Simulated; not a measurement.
# Charge state −3 of V_Hf in HfO2 (P2_1/c)

How does the lattice of HfO2 (P2_1/c) respond to V_Hf at charge −3, and which states lie at the filling edge? The model is a cell of 96 host atoms with 1 Hf taken out.

Main program and level: unnamed code; plane-wave PAW DFT, r2SCAN; relaxation and single points of a defect supercell at fixed charge in a uniform background.

### Step 1. The starting structure

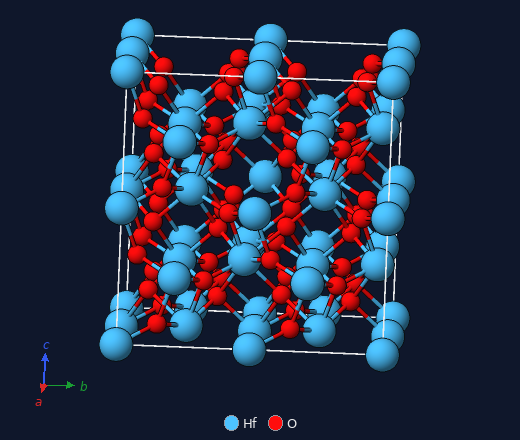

The cell as given, slightly off an axis (hafnium blue, oxygen red). Bonds to atoms that aren't drawn are left out. Some periodic images of atoms are drawn too.

The cell holds 95 atoms: 31 Hf and 64 O. Its edges and angles: a = 10.229 Å, b = 10.363 Å, c = 10.593 Å, α = 90.0°, β = 99.5°, γ = 90.0°. It derives from HfO2 (space group P2_1/c). Nearest the centre at fractional (0.638, 0.521, 0.604): O92 at 2.04 Å, O22 at 2.05 Å, O68 at 2.14 Å, O84 at 2.14 Å, O90 at 2.16 Å, O53 at 2.24 Å, O89 at 2.25 Å, Hf2 at 3.31 Å. The cell carries charge −3.

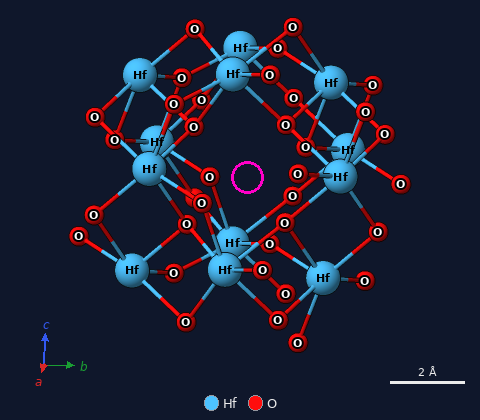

The atoms within 5 Å of the centre. A ring marks the centre wherever it is empty.

Known beforehand: the electronic dielectric constant, principal values (4.69, 5.07, 5.10), and the static one, principal values (14.94, 18.84, 20.97), from a response run on this crystal (DFPT, PBEsol) at that run's own cell.

The cell's shortest repeat is 10.2 Å.

Spin is on, and the cell's moment is fixed at 1 μB.

### Step 2. Relaxing the atoms, r2SCAN

Each atom starts 0.05 Å or so off its site in a random direction. Forces are taken at one point at (¼, ¼, ¼). The cell holds 3 electrons more than the neutral one, with a uniform background that keeps it neutral on the whole. The electron count is odd, so at least one spin is unpaired; this run locks the moment at 1 μB.

qm3_M1.relax/input.yaml

```yaml
crystal:
  lattice:
    - [5.1147261, 0.0, 0.00439019]
    - [0.0, 5.18131446, 0.0]
    - [-0.87521973, 0.0, 5.22383692]
  atoms:
    - { symbol: Hf, position: [0.27617736, 0.45817268, 0.70826145] }
    - { symbol: Hf, position: [0.72382264, 0.95817268, 0.79173855] }
    - { symbol: Hf, position: [0.72382264, 0.54182732, 0.29173855] }
    - { symbol: Hf, position: [0.27617736, 0.04182732, 0.20826145] }
    - { symbol: O, position: [0.44799702, 0.74237159, 0.97842199] }
    - { symbol: O, position: [0.55200298, 0.24237159, 0.52157801] }
    - { symbol: O, position: [0.55200298, 0.25762841, 0.02157801] }
    - { symbol: O, position: [0.44799702, 0.75762841, 0.47842199] }
    - { symbol: O, position: [0.06994267, 0.3334755, 0.34426316] }
    - { symbol: O, position: [0.93005733, 0.8334755, 0.15573684] }
    - { symbol: O, position: [0.93005733, 0.6665245, 0.65573684] }
    - { symbol: O, position: [0.06994267, 0.1665245, 0.84426316] }
  supercell: [2, 2, 2]
  defects: [{ vacancy: 87 }]
total_charge: -3
basis:
  ecutwfc: 500
  xc_grid: 2
hamiltonian:
  xc: r2scan
  pseudopotentials: { kind: paw, paw: { folder: soft_1 } }
kpoints:
  mp_grid: { grid: [1, 1, 1], shift: [0.25, 0.25, 0.25] }
magnetization:
  spin_polarized: true
  initial_magnetization: 1
  spin_locking: { lock_magnetization: hard }
scf:
  occupations: { method: fixed }
  max_iter: 100
output:
  forces: true
  charged_corrections:
    epsilon: [[5.04, 0.0, 0.14], [0.0, 5.07, 0.0], [0.14, 0.0, 4.75]]
    static_epsilon: [[20.65, 0.0, 1.35], [0.0, 18.84, 0.0], [1.35, 0.0, 15.26]]
relax:
  f_tol: 0.02
  max_steps: 80
  random_displacement: { amplitude: 0.05, seed: 2603 }
checkpoint:
  write: "../qm3_M1.relax.run"
  compress: false
  write_wavefunctions: true
  write_every: 100000
```

The run is started by

```bash
$ dft run input.yaml --threads 10 --pin off --max-ram 37683MiB --backend cuda --events-out ev --progress --plain --runs-dir out
```

Numbers of over 12 decimals in the logs are rounded to 6 here.

The program printed:

```text
[... repeated set-up lines and file paths are left out, and long positions are rounded to six places ...]
Warning: This run holds its total moment fixed (magnetization.spin_locking.lock_magnetization: hard) and mixes its density by anderson or broyden (scf.mixing.algorithm, typed or taken by auto). [...]
Engine: dft, x86_64-unknown-linux-gnu
Pseudopotentials: kind: paw
Pseudopotential: Hf, paw, valence charge 26, recommended cutoff 500 eV (meta_gga), soft_1/Hf.paw
Pseudopotential: O, paw, valence charge 6, recommended cutoff 500 eV (meta_gga), soft_1/O.paw
Functional definition: r2SCAN
  parameter k0 = 0.174
  parameter k1 = 0.065
  parameter a1 = 4.9479
  exchange = r2scan_x(k0 = k0, k1 = k1, a1 = a1)
  correlation = r2scan_c
device memory: the entry about to start is reckoned to put 11.3 GiB on a device that reports 78.6 GiB free
GPU FFT provider: cuFFT
GPU libraries: cuBLAS 13.8.2, cuFFT 12.4.0, cuSOLVER 12.3.4
Crystal: 95 atoms, lattice volume = 1107.655 Å³
Basis set: ecut = 500 eV, 28081 PW (Γ), exchange–correlation on 150×160×160 points (8 copies of the dense FFT grid, shifted against one another)
Bands: 717, of which v1, the nominal top of the filled ones, is band 597 counted from 1 (596 counted from 0)
Symmetry: 1 space group operations
k-points: 1
Non-local potential: Hf, projectors of the file, l = 0: 3, l = 1: 2, l = 2: 2, l = 3: 3
Non-local potential: O, projectors of the file, l = 0: 2, l = 1: 2, l = 2: 1
PAW form: soft (Blöchl's): semilocal exchange-correlation on the pseudo side does not see the compensation charge
PAW frozen core: Hf, regenerated for the run's functional (the file was generated under x = pbe(κ = 0.804, μ = 0.219515), c = pbe(β = 0.066725))
PAW frozen core: O, regenerated for the run's functional (the file was generated under x = pbe(κ = 0.804, μ = 0.219515), c = pbe(β = 0.066725))
PAW one-centre angular grid: Hf, 974 points (default); XC on 224 Gauss nodes
PAW one-centre angular grid: O, 302 points (default); XC on 160 Gauss nodes
Initial density: superposition of atomic densities (chi_scale 0.1, normalization cell, long waves kept (reshape's long-wave potential 0.61 eV rms))
Starting moments: Σ|m| = 1 μB on 95 of 95 sites
Initial wavefunctions: pseudopotential atomic-orbital guess
GPU buffer pool allocated for 480000 grid points (all kernels)
GPU transforms: local potential: pruned to the plane-wave sphere, on 75×75×80; band sums: pruned to the plane-wave sphere, on 75×80×80
Functional: x = r2scan, c = r2scan; τ floored in thin density (d = 2e-4 eV/Å³)
SCF iter   1: F=—  HF=-524278.698222 eV  |F-HF|=—  |Δ(HF+E_count)|=         —  Δρ=4.44e-2 (↑4.12e-2 ↓4.44e-2)  dr2=6.79e1  dr2_τ=1.34e0  dr2_m=3.44e-1  M=1.000 μB ∫|m|=1.106 μB  β_m=1.20  ethr=3.10e-3  ⟨swp⟩=4.0  Hψ=3888  notcnv=0  defer=232
preconditioner: auto → Resta (q_TF=auto, 2.762 Å⁻¹)  ε∞=4.6  [insulator: Δε(μ)=0.219 eV  Ē_g=19.706 eV  n_scr=410 (ndim 8)  ℏωp=37.5 eV  f_vac=0.014  ε∞_Penn≈4.6]
spin=Collinear: Resta preconditioning applied to the charge; magnetization (m = ρ↑ − ρ↓) channel mixes plain (no charge-response kernel on spin).
SCF iter   2: F=—  HF=-524274.705957 eV  |F-HF|=—  |Δ(HF+E_count)|=    3.99e0  Δρ=2.85e-2 (↑2.85e-2 ↓2.83e-2)  dr2=2.79e1  dr2_τ=4.21e-1  dr2_m=1.27e-2  M=1.000 μB ∫|m|=1.318 μB  β_m=1.20  ethr=3.10e-3  ⟨swp⟩=3.0  Hψ=2658  notcnv=0  defer=228  κ⁻¹=1.0e0(r=1)
SCF iter   3: F=—  HF=-524274.544994 eV  |F-HF|=—  |Δ(HF+E_count)|=   1.61e-1  Δρ=1.83e-2 (↑1.68e-2 ↓1.83e-2)  dr2=1.09e1  dr2_τ=2.08e-1  dr2_m=1.32e-1  M=1.000 μB ∫|m|=1.289 μB  β_m=1.20  ethr=2.34e-3  ⟨swp⟩=2.0  Hψ=2012  notcnv=0  defer=232  κ⁻¹=1.8e-1(r=2)
SCF iter   4: F=—  HF=-524274.343856 eV  |F-HF|=—  |Δ(HF+E_count)|=   2.01e-1  Δρ=1.03e-2 (↑7.89e-3 ↓1.03e-2)  dr2=3.42e0  dr2_τ=4.46e-2  dr2_m=1.20e-1  M=1.000 μB ∫|m|=1.294 μB  β_m=1.20  ethr=9.18e-4  ⟨swp⟩=2.0  Hψ=2044  notcnv=0  defer=234  κ⁻¹=6.6e-2(r=3)
SCF iter   5: F=—  HF=-524274.339589 eV  |F-HF|=—  |Δ(HF+E_count)|=   4.27e-3  Δρ=1.00e-2 (↑5.25e-3 ↓1.00e-2)  dr2=2.19e0  dr2_τ=3.69e-2  dr2_m=2.11e-1  M=1.000 μB ∫|m|=1.271 μB  β_m=1.20  ethr=2.87e-4  ⟨swp⟩=3.0  Hψ=2236  notcnv=0  defer=237  κ⁻¹=3.0e-2(r=4)
SCF iter   6: F=—  HF=-524274.376526 eV  |F-HF|=—  |Δ(HF+E_count)|=   3.69e-2  Δρ=4.96e-3 (↑3.85e-3 ↓4.96e-3)  dr2=5.83e-1  dr2_τ=1.30e-2  dr2_m=4.94e-2  M=1.000 μB ∫|m|=1.228 μB  β_m=1.20  ethr=1.84e-4  ⟨swp⟩=3.0  Hψ=2236  notcnv=0  defer=237  κ⁻¹=1.8e-2(r=5)
SCF iter   7: F=—  HF=-524274.506331 eV  |F-HF|=—  |Δ(HF+E_count)|=   1.30e-1  Δρ=5.98e-3 (↑2.81e-3 ↓5.98e-3)  dr2=6.56e-1  dr2_τ=1.24e-2  dr2_m=7.07e-2  M=1.000 μB ∫|m|=1.226 μB  β_m=1.20  ethr=4.89e-5  ⟨swp⟩=2.5  Hψ=2233  notcnv=0  defer=237  κ⁻¹=5.7e-3(r=6)
SCF iter   8: F=—  HF=-524274.523100 eV  |F-HF|=—  |Δ(HF+E_count)|=   1.68e-2  Δρ=4.63e-3 (↑2.55e-3 ↓4.63e-3)  dr2=4.32e-1  dr2_τ=7.81e-3  dr2_m=3.55e-2  M=1.000 μB ∫|m|=1.224 μB  β_m=1.20  ethr=4.89e-5  ⟨swp⟩=2.0  Hψ=2039  notcnv=0  defer=237  κ⁻¹=1.3e-3(r=7)
SCF iter   9: F=—  HF=-524274.572107 eV  |F-HF|=—  |Δ(HF+E_count)|=   4.90e-2  Δρ=7.83e-3 (↑2.10e-3 ↓7.83e-3)  dr2=9.34e-1  dr2_τ=1.70e-2  dr2_m=1.52e-1  M=1.000 μB ∫|m|=1.257 μB  β_m=1.20  ethr=3.62e-5  ⟨swp⟩=3.0  Hψ=2454  notcnv=0  defer=237  κ⁻¹=9.3e-4(r=8)
SCF iter  10: F=—  HF=-524274.576149 eV  |F-HF|=—  |Δ(HF+E_count)|=   4.04e-3  Δρ=3.77e-3 (↑1.39e-3 ↓3.77e-3)  dr2=2.30e-1  dr2_τ=4.78e-3  dr2_m=3.30e-2  M=1.000 μB ∫|m|=1.223 μB  β_m=1.20  ethr=3.62e-5  ⟨swp⟩=2.5  Hψ=2427  notcnv=0  defer=237  κ⁻¹=1.5e-3(r=8)
SCF iter  11: F=—  HF=-524274.586963 eV  |F-HF|=—  |Δ(HF+E_count)|=   1.08e-2  Δρ=1.02e-3 (↑7.08e-4 ↓1.02e-3)  dr2=2.53e-2  dr2_τ=4.60e-4  dr2_m=1.57e-3  M=1.000 μB ∫|m|=1.220 μB  β_m=1.20  ethr=1.93e-5  ⟨swp⟩=3.0  Hψ=2043  notcnv=0  defer=237  κ⁻¹=1.7e-3(r=8)
SCF iter  12: F=—  HF=-524274.588634 eV  |F-HF|=—  |Δ(HF+E_count)|=   1.67e-3  Δρ=6.95e-4 (↑3.33e-4 ↓6.95e-4)  dr2=8.99e-3  dr2_τ=1.83e-4  dr2_m=1.03e-3  M=1.000 μB ∫|m|=1.221 μB  β_m=1.20  ethr=2.12e-6  ⟨swp⟩=2.5  Hψ=2451  notcnv=0  defer=237  κ⁻¹=4.6e-4(r=8)
SCF iter  13: F=—  HF=-524274.584766 eV  |F-HF|=—  |Δ(HF+E_count)|=   3.87e-3  Δρ=4.53e-4 (↑2.22e-4 ↓4.53e-4)  dr2=3.90e-3  dr2_τ=7.69e-5  dr2_m=3.96e-4  M=1.000 μB ∫|m|=1.217 μB  β_m=1.20  ethr=7.54e-7  ⟨swp⟩=2.0  Hψ=2150  notcnv=0  defer=232  κ⁻¹=1.6e-4(r=8)
SCF iter  14: F=—  HF=-524274.587186 eV  |F-HF|=—  |Δ(HF+E_count)|=   2.42e-3  Δρ=3.31e-4 (↑1.57e-4 ↓3.31e-4)  dr2=1.96e-3  dr2_τ=3.95e-5  dr2_m=2.31e-4  M=1.000 μB ∫|m|=1.218 μB  β_m=1.20  ethr=3.27e-7  ⟨swp⟩=2.5  Hψ=2403  notcnv=0  defer=237  κ⁻¹=1.5e-4(r=8)
[...]
SCF iter   4: F=—  HF=-524280.425493 eV  |F-HF|=—  |Δ(HF+E_count)|=   7.21e-3  Δρ=3.67e-5 (↑3.67e-5 ↓3.65e-5)  dr2=2.22e-5  dr2_τ=4.97e-7  dr2_m=1.99e-7  M=1.000 μB ∫|m|=1.193 μB  β_m=1.20  ethr=9.21e-9  ⟨swp⟩=2.0  Hψ=2336  notcnv=0  defer=229  κ⁻¹=3.2e-3(r=3)
SCF iter   5: F=—  HF=-524280.425497 eV  |F-HF|=—  |Δ(HF+E_count)|=   3.60e-6  Δρ=1.82e-5 (↑1.73e-5 ↓1.82e-5)  dr2=5.67e-6  dr2_τ=1.47e-7  dr2_m=1.53e-7  M=1.000 μB ∫|m|=1.193 μB  β_m=1.20  ethr=1.86e-9  ⟨swp⟩=2.0  Hψ=2089  notcnv=0  defer=229  κ⁻¹=1.8e-3(r=4)
SCF iter   6: F=—  HF=-524280.425499 eV  |F-HF|=—  |Δ(HF+E_count)|=   2.18e-6  Δρ=9.15e-6 (↑8.02e-6 ↓9.15e-6)  dr2=2.14e-6  dr2_τ=3.22e-8  dr2_m=4.34e-8  M=1.000 μB ∫|m|=1.193 μB  β_m=1.20  ethr=4.76e-10  ⟨swp⟩=2.0  Hψ=2163  notcnv=0  defer=229  κ⁻¹=2.9e-4(r=5)
SCF iter   7: F=—  HF=-524280.425499 eV  |F-HF|=—  |Δ(HF+E_count)|=   2.43e-7  Δρ=4.84e-6 (↑4.73e-6 ↓4.84e-6)  dr2=7.16e-7  dr2_τ=1.22e-8  dr2_m=1.73e-8  M=1.000 μB ∫|m|=1.193 μB  β_m=1.20  ethr=1.79e-10  ⟨swp⟩=2.0  Hψ=2119  notcnv=0  defer=229  κ⁻¹=1.2e-4(r=6)
SCF iter   8: F=—  HF=-524280.425499 eV  |F-HF|=—  |Δ(HF+E_count)|=   1.07e-7  Δρ=2.26e-6 (↑1.87e-6 ↓2.26e-6)  dr2=9.41e-8  dr2_τ=2.43e-9  dr2_m=4.12e-9  M=1.000 μB ∫|m|=1.193 μB  β_m=1.20  ethr=8.38e-12  ⟨swp⟩=4.0  Hψ=4215  notcnv=0  κ⁻¹=2.2e-5(r=7)
SCF iter   9: F=-524280.425499 eV  HF=-524280.425499 eV  |F-HF|=2.56e-8  |Δ(HF+E_count)|=   3.01e-8  Δρ=1.39e-6 (↑1.39e-6 ↓1.39e-6)  dr2=3.58e-8  dr2_τ=6.78e-10  dr2_m=1.34e-10  M=1.000 μB ∫|m|=1.193 μB  ethr=7.89e-12  ⟨swp⟩=3.0  Hψ=3827  notcnv=0
SCF 9 converged in 9 iterations: F = -524280.425499 eV  dr2 = 3.58e-8
relax step   9: F+E_penalty+E_count = -524280.42549921 eV  Δ(F+E_penalty+E_count) = -8.403e-4 eV  max|allowed force component| = 1.931e-2 eV/Å  Δτ_max = 0.0070 Å  (9 SCF iters, accepted)
NSCF: frozen V_eff on 1 k-points
the band table was solved once a step of the walk had ended and its energy, with any forces and stress, was formed, with the checks that follow a solve (5986 applications of the Hamiltonian). They found nothing against the state; [...]
iter 1 solved again at ethr=3.01e-12 eV; its pass at ethr=3.10e-3 eV (dr2=3.59e-8 eV) is discarded
SCF iter   1: F=—  HF=-524280.425499 eV  |F-HF|=—  |Δ(HF+E_count)|=         —  Δρ=1.39e-6 (↑1.39e-6 ↓1.39e-6)  dr2=3.57e-8  dr2_τ=6.78e-10  dr2_m=1.33e-10  M=1.000 μB ∫|m|=1.193 μB  β_m=1.20  ethr=3.01e-12  ⟨swp⟩=2.0  Hψ=5173  notcnv=0
SCF iter   2: F=-524280.425499 eV  HF=-524280.425499 eV  |F-HF|=1.46e-8  |Δ(HF+E_count)|=   1.30e-8  Δρ=1.07e-6 (↑1.06e-6 ↓1.07e-6)  dr2=2.33e-8  dr2_τ=3.91e-10  dr2_m=1.06e-11  M=1.000 μB ∫|m|=1.193 μB  ethr=3.00e-12  ⟨swp⟩=3.0  Hψ=2830  notcnv=0
SCF 10 converged in 2 iterations: F = -524280.425499 eV  dr2 = 2.33e-8
NSCF: frozen V_eff on 1 k-points
the band table was solved once a step of the walk had ended and its energy, with any forces and stress, was formed, with the checks that follow a solve (4499 applications of the Hamiltonian). They found nothing against the state; [...]
SCF converged after 2 iterations
Stability not checked: this state was not tested for a lower state beside it, because the mixer in use, unlike msr1, does not test its closes by its own steps (another_mixer; see scf.mixing.algorithm and scf.lower_state_search)
Magnetization: 1.0000 μB (597.0000 up, 596.0000 down)
Absolute magnetization: 1.1956 μB (∫|ρ↑−ρ↓|, with the PAW one-centre terms)
Spin contamination: 0.0080 ħ² per cell (⟨S²⟩ above its minimum at these occupations)
Per-site moments (μB) at R_I (Å): [(-8.23998009543203e-5, 0.841998), (-0.00570271, 0.811924), (-0.000140111, 0.839335), [... 92 left out ...]
Free energy (F): -524280.425499 eV
Harris-Foulkes:  -524280.425499 eV  (|F-HF|=1.46e-8)
Internal energy: -524280.425499 eV  (E = F + TS)
E sigma→0 (E₀):  -524280.425499 eV
Fermi energy:    12.211033 (↑ 12.173613, ↓ 12.211033) eV
--- Per-component energies (eV) ---
  E_band       = -2653.715760
  E_kinetic    = 23518.140571
  E_local      = -236025.323534  (includes V_loc(G=0)·N_el)
  E_nonlocal   = 5225.757870
  E_hartree    = 112062.206391
  E_xc         = -12410.100548
  E_vxc        = -15311.167800  (∫ρ·V_xc dr)
  E_paw        = -249998.275724  (= ΣΔE_a)
  E_vpaw       = -5035.847824  (= ΣTr[D̂ρ^β])
  E_aug_tail   = 0.020077  (compensation charges beyond the density's cutoff)
  E_vtau       = 850.289781  (kinetic-family band-sum trace: ∫τ·v_τ [+ j·A + Jᵃ·Aᵃ] dr)
  E_ewald      = -166660.774548
  E_core_change = 7.923946  (= ΣΔE_core)
  E_smearing   = -0.000000  (= −TS)
  E_closure    = -0.000000  (closes the sum)
  E_deformation_potential = -65.023168  (in the stress; not in F)
  Σ components = -524280.425499   (vs F -524280.425499, Δ=0.00e0)
--- Forces (eV/Å), atoms counted from 1 ---
  atom   1  Hf    -0.00672880    -0.00850067    -0.00096754
  atom   2  Hf    -0.01925802     0.00097218    -0.00822600
  [... 19 atoms left out ...]
  atom  22  O     -0.00114218    -0.00884833     0.00890724
  [... 30 atoms left out ...]
  atom  53  O      0.00508817     0.00333557    -0.00028758
  [... 14 atoms left out ...]
  atom  68  O     -0.00291656     0.00326115    -0.00148301
  [... 4 atoms left out ...]
  atom  73  Hf     0.00620667     0.01027111     0.00195157
  [... 10 atoms left out ...]
  atom  84  O      0.00811810     0.00192351    -0.01273380
  atom  85  Hf     0.00941684     0.00606561     0.01693399
  [... 3 atoms left out ...]
  atom  89  O      0.00012183     0.00065650    -0.00335397
  atom  90  O      0.00099393     0.00118739     0.00187929
  [... 1 atom left out ...]
  atom  92  O     -0.00249824     0.00205381    -0.00690951
  [... 3 atoms left out ...]
  max |Σ_I F_I| component: 2.40e-3 eV/Å
--- Charged-cell corrections in eV (Makov–Payne, q = -3.000 e, ε = [[20.650, 0.000, 1.350], [0.000, 18.840, 0.000], [1.350, 0.000, 15.260]]) ---
  F (periodic)     = -524280.425499  (uncorrected; the corrections below are reported, never added to it)
  E_corr1          = +0.976620  (monopole, q²α_M/2ε̄L, of the cell on which ε is isotropic)
  F Makov-Payne    = -524279.448879  (F + E_corr1; no measured alignment; for a localised charge, not one spread in a band: unchecked)
  no potential alignment in this run, which stands beside a crystal: run the host's input off dft write-host-input, and read the two finished runs by dft place-levels (neither reads a slab, a wire or a sheet, whose cell leaves a vacuum)
--- Band table (eV) ---
  k-point 0 ↑: bands = ["-50.0151", "-49.9967", "-49.9917", "-49.9709", [... 709 left out ...] "21.4673", "21.5034", "21.6002", "21.6688"]
  k-point 0 ↓: bands = ["-50.0162", "-49.9968", "-49.9917", "-49.9709", [... 709 left out ...] "21.4765", "21.5112", "21.6038", "21.6717"]
--- Relaxed structure (9 steps of the walk, 8 accepted, 0 SCFs on fresh bases) ---
  F+E_penalty+E_count = -524280.42549921 eV   max|allowed force component| = 1.931e-2 eV/Å
  atoms:
    - { symbol: Hf, position: [0.135157, 0.229802, 0.354826] }
    - { symbol: Hf, position: [0.363618, 0.472958, 0.401589] }
    [... 19 atoms left out ...]
    - { symbol: O, position: [0.453001, 0.414640, 0.570766] }
    [... 30 atoms left out ...]
    - { symbol: O, position: [0.734248, 0.358697, 0.484451] }
    [... 14 atoms left out ...]
    - { symbol: O, position: [0.734914, 0.368601, 0.754318] }
    [... 4 atoms left out ...]
    - { symbol: Hf, position: [0.646343, 0.732786, 0.357010] }
    [... 10 atoms left out ...]
    - { symbol: O, position: [0.535031, 0.576315, 0.388914] }
    - { symbol: Hf, position: [0.636073, 0.722333, 0.843274] }
    [... 3 atoms left out ...]
    - { symbol: O, position: [0.793315, 0.631743, 0.773341] }
    - { symbol: O, position: [0.785170, 0.639659, 0.497053] }
    [... 1 atom left out ...]
    - { symbol: O, position: [0.535739, 0.678990, 0.670246] }
    [... 3 atoms left out ...]
```

It took 29 s on 1 × NVIDIA H100 80GB HBM3 with 10 threads of AMD EPYC 7R13 (Zen 3), shared host; peak memory 4.3 GiB; 65 s of CPU time.

(Continued in part 2 of 2.)

[Logs are printed without paths, hosts, clocks, repeated set-up lines and the standing remarks that a program may print on its own settings, such as how far it seeks lower states.]

[Hosts, paths, dates, database ids (printed as entryN), source tags and the programs' standing remarks are cut or masked in the printed files.]

[A defect's name tells the site on which it was built; relaxed atoms can leave that site.]

[For some hosts the program warned that the k-mesh of the response run may be too coarse for force constants and the static dielectric constant; such warnings are not shown here.]
